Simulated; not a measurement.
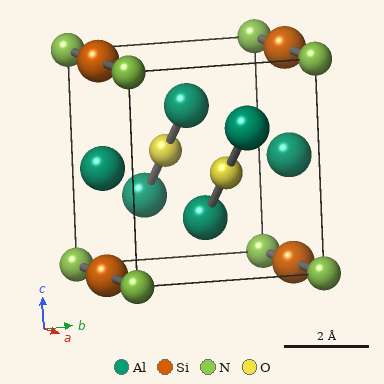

Drawn in the ball-and-stick manner and seen slightly off an axis. One conventional unit cell is framed, with atoms on its boundary repeated. Finite groups of bonded atoms are drawn whole. Cell: a = 3.56 Å, b = 4.87 Å, c = 5.13 Å, α = 90.00°, β = 95.77°, γ = 90.00°.

Origin of the cell: a structure type filled with these elements by a generator (whether the compound takes this form wasn't checked). Earlier steps of the study, as a rule a relaxation of our own, may have changed the cell and positions, so they can lie some per cent off the listed ones. A calculation with the program used it as input.

### Describe the arrangement of the atoms.

The structure is one of Al3SiNO. It belongs to space group P2/m (No. 10) and has a primitive monoclinic lattice. In the cell are 3 Al, 1 Si, 1 N, 1 O, which makes 1 formula unit. Each Si has two N in a linear arrangement at about 1.8 Å. N sits among two Si in a linear arrangement at about 1.8 Å. O bonds to two Al in a linear arrangement at about 1.8 Å. Al takes two kinds of site: 2n with one O at about 1.8 Å; 1g with no bonds drawn. Not all metal-metal contacts are counted.

The calculation used DFT PBE, scalar-relativistic, plane waves, PAW, with a basis cut at 420 eV, k-points about 0.18 Å⁻¹ apart, Gaussian smearing of 0.1 eV, no spin polarisation.

### Classify it as metallic or gapped, with the value.

A metal: bands cross the Fermi level.

### How are the electrons shared out in a Bader analysis?

Al +0.48 to +1.22 e; Si +0.67 e; N -1.89 e; O -1.70 e.

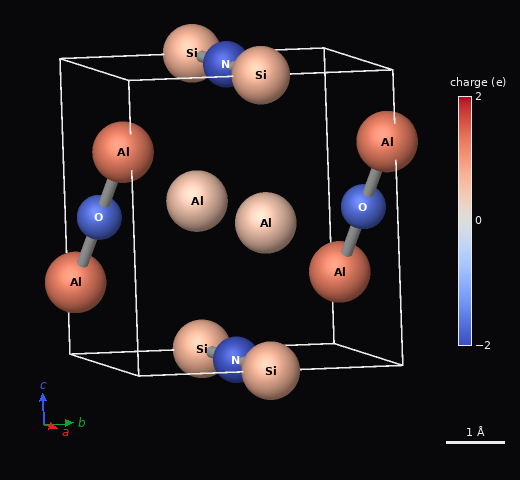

The atoms coloured by those charges. The run's cell of 6 atoms is drawn, so axes and origin can differ from the first picture.

### Does this geometry sit at a stationary point of the energy?

Yes. All forces vanish to within 0.01 eV/Å. The pressure is 0.0 GPa, close to zero.

Timing: the PBE single point behind this (6 atoms in its input) took 2.4 min (wall time) on one thread of Arm Neoverse V2, with a peak memory of 0.77 GiB. Command: `dft run input.yaml --threads 1 --pin off --max-ram 2560MiB --backend cpu --events-out ev --progress --plain --runs-dir out`. The host was shared, and the program was a development build.
